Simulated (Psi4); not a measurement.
# USVWN5/cc-pVTZ run of NS (SMILES [N]=S)

Aim: the energy change on altering one bond length of NS at USVWN5/cc-pVTZ, from 2 runs. 

The results are computed with Psi4 1.11.

4 further runs of the same task are left out: 4 that didn't finish.

**Experimental background.**

From NIST CCCBDB, for the gas: dipole moment 1.81 D.

The runs below are set against these values where they give the same quantity.

## (1) Starting point

The species is NS (2 atoms), meant as a doublet with charge 0. As SMILES, `[N]=S`. The coordinates come from a PBE0-D4/def2-TZVP relaxation.

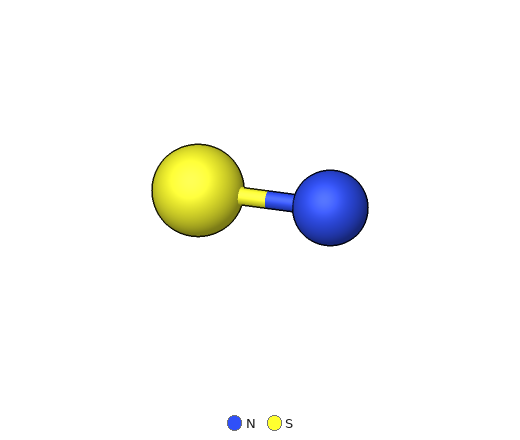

The structure, seen from a chosen angle (nitrogen blue, sulfur yellow).

## (2) A single-point energy at USVWN5/cc-pVTZ

Input file calc.dat:

```
memory 2200 MB

molecule system {
  0 2
  N      0.000000     0.000000    -0.011220
  S      0.000000     0.000000     1.474400
  symmetry c1
}

set {
  basis                cc-pVTZ
  reference            uks
  puream               true
  e_convergence        1e-09
  d_convergence        1e-06
  scf_type             pk
  dft_radial_points    99
  dft_spherical_points 590
  maxiter              150
  level_shift          0.3
  level_shift_cutoff   1e-09
}

result, w = energy('scf', dft_functional={"name": "SVWN5", "x_functionals": {"LDA_X": {}}, "c_functionals": {"LDA_C_VWN": {}}}, return_wfn=True)
print_variables()
```

Launch:

```sh
$ psi4 calc.dat calc.out -n 1
```

calc.out:

```text
[...]
  Running in c1 symmetry.
[...]
  Nuclear repulsion =   39.894352253631489
[...]
  Multiplicity = 2
[...]
  Nalpha       = 12
  Nbeta        = 11
[...]
    Number of basis functions: 64
[...]
   @UKS iter   1:  -450.76629557714853    1.22205e-01   1.34195e-02 ADIIS/DIIS/SHIFT
[...]
   @UKS iter  19:  -451.09661560196770   -8.47024e-10   3.92963e-07 DIIS/SHIFT
[...]
   @S^2 Observed:                7.524476993E-01
[...]
    Orbital Energies [Eh]
    ---------------------
    Alpha Occupied:
       1A    -87.819946     2A    -13.932264     3A     -7.719166
       4A     -5.775499     5A     -5.772071     6A     -5.769482
       7A     -0.870644     8A     -0.549056     9A     -0.371252
      10A     -0.365755    11A     -0.343635    12A     -0.173992
    Alpha Virtual:
      13A      0.123979    14A      0.307683    15A      0.526645
      16A      0.528943    17A      0.541565    18A      0.564086
      19A      0.564922    20A      0.586650    21A      0.669224
      22A      0.674126    23A      0.681116    24A      0.760988
      25A      0.761578    26A      1.060183    27A      1.096792
[...]
  @UKS Final Energy:  -451.09661560196770
   => Energetics <=
    Nuclear Repulsion Energy =             39.8943522536314887
    One-Electron Energy =                -702.5475490803364664
    Two-Electron Energy =                 242.1915237818557216
    DFT Exchange-Correlation Energy =     -30.6349425571184319
    Empirical Dispersion Energy =           0.0000000000000000
    VV10 Nonlocal Energy =                  0.0000000000000000
    Total Energy =                       -451.0966156019676987
[...]
 Multipole Moments:
 ------------------------------------------------------------------------------------
     Multipole            Electronic (a.u.)      Nuclear  (a.u.)        Total (a.u.)
 ------------------------------------------------------------------------------------
 L = 1.  Multiply by 2.5417464519 to convert [e a0] to [Debye]
 Dipole X            :          0.0000000            0.0000000            0.0000000
 Dipole Y            :          0.0000000            0.0000000            0.0000000
 Dipole Z            :          0.7263084            0.0149414            0.7412498
 Magnitude           :                                                    0.7412498
[...]
```

It took 15 s on 1 thread of Intel Xeon at 2.50GHz (Skylake/Cascade Lake), shared host; peak memory 0.49 GiB.

## (3) The distorted shape at the same level

Input file input.in:

```
memory 2.2 GB

molecule geom {
  0 2
  N      0.000000     0.000000    -1.794000
  S      0.000000     0.000000     1.474400
  symmetry c1
  no_reorient
  no_com
}

set basis cc-pVTZ
set reference uks
set puream true
set e_convergence 1e-09
set d_convergence 1e-08
set scf_type pk
set dft_radial_points 99
set dft_spherical_points 590
set maxiter 100

e, wfn = energy("scf", dft_functional={"name": "SVWN5", "x_functionals": {"LDA_X": {}}, "c_functionals": {"LDA_C_VWN": {}}}, return_wfn=True)
oeprop(wfn, "MAYER_INDICES", "MULLIKEN_CHARGES", "QUADRUPOLE")
print_variables()
```

Launch:

```sh
$ psi4 -i input.in -o input.out -n 1
```

input.out:

```text
[...]
  Running in c1 symmetry.
[...]
  Nuclear repulsion =   18.133596743066946
[...]
  Multiplicity = 2
[...]
  Nalpha       = 12
  Nbeta        = 11
[...]
    Number of basis functions: 64
[...]
   @UKS iter   1:  -450.22676585330930   -3.46496e-02   1.77026e-02 ADIIS/DIIS
[...]
   @UKS iter  50:  -450.87136118477935   -1.03455e-11   8.93735e-09 DIIS
[...]
   @S^2 Observed:                2.621160654E+00
[...]
    Orbital Energies [Eh]
    ---------------------
    Alpha Occupied:
       1A    -87.798393     2A    -14.002661     3A     -7.691286
       4A     -5.747113     5A     -5.746777     6A     -5.736779
       7A     -0.726549     8A     -0.588539     9A     -0.316857
      10A     -0.313701    11A     -0.313305    12A     -0.223748
    Alpha Virtual:
      13A     -0.222237    14A     -0.219720    15A      0.258810
      16A      0.264402    17A      0.266154    18A      0.280580
      19A      0.321080    20A      0.321422    21A      0.323900
      22A      0.333787    23A      0.337412    24A      0.400655
      25A      0.400670    26A      0.409476    27A      0.604825
[...]
  @UKS Final Energy:  -450.87136118477935
   => Energetics <=
    Nuclear Repulsion Energy =             18.1335967430669456
    One-Electron Energy =                -659.3289425149409908
    Two-Electron Energy =                 220.7952971197854026
    DFT Exchange-Correlation Energy =     -30.4713125326907424
    Empirical Dispersion Energy =           0.0000000000000000
    VV10 Nonlocal Energy =                  0.0000000000000000
    Total Energy =                       -450.8713611847793459
[...]
 Multipole Moments:
 ------------------------------------------------------------------------------------
     Multipole            Electronic (a.u.)      Nuclear  (a.u.)        Total (a.u.)
 ------------------------------------------------------------------------------------
 L = 1.  Multiply by 2.5417464519 to convert [e a0] to [Debye]
 Dipole X            :         -0.0000000            0.0000000           -0.0000000
 Dipole Y            :         -0.0000000            0.0000000           -0.0000000
 Dipole Z            :        -20.9258998           20.8482145           -0.0776853
 Magnitude           :                                                    0.0776853
 L = 2.  Multiply by 1.3450342976 to convert [e a0^2] to [Debye ang]
 Quadrupole XX       :        -14.8351445            0.0000000          -14.8351445
 Quadrupole XY       :          0.7609312            0.0000000            0.7609312
[...]
  Mulliken Charges: (a.u.)
   Center  Symbol    Alpha    Beta     Spin     Total
       1     N     4.95420  2.02895  2.92525  0.01685
       2     S     7.04580  8.97105 -1.92525 -0.01685
   Total alpha = 12.00000, Total beta = 11.00000, Total charge = -0.00000
  Mayer Bond Indices:
  Total Bond Index:
  Irrep: 1 Size: 2 x 2
                 1                   2
[...]
```

Run time: 26 s. Hardware: 1 thread of Intel Xeon at 2.50GHz (Skylake/Cascade Lake), shared host; peak memory 0.48 GiB.

## (4) What came out

At USVWN5/cc-pVTZ:

| quantity | value |
| --- | --- |
| first shape: total energy | -451.09662 Eh |
| first shape: dipole moment | 1.88 D |
| first shape: HOMO energy (highest over α and β) | -4.73 eV |
| first shape: ⟨S²⟩ | 0.752 |
| distorted shape: total energy | -450.87136 Eh |
| distorted shape: dipole moment | 0.20 D |
| distorted shape: HOMO energy (highest over α and β) | -6.09 eV |
| distorted shape: LUMO energy (lowest over α and β) | -6.05 eV |
| distorted shape: ⟨S²⟩ | 2.621 |
| energy change with the N1–S2 bond stretched from 1.486 to 3.268 Å | 6.129 eV |

In words: With the N1–S2 bond stretched from 1.486 to 3.268 Å the energy rises by 6.13 eV (591 kJ/mol). The first shape isn't relaxed at this level, so the change isn't measured from a minimum. Experiment gives 1.81 D for the dipole moment (NIST CCCBDB), so the computed value is 0.07 D (4 %) too high. ⟨S²⟩ (distorted shape) is 2.62 where a pure doublet has 0.75: the reference is spin-contaminated.
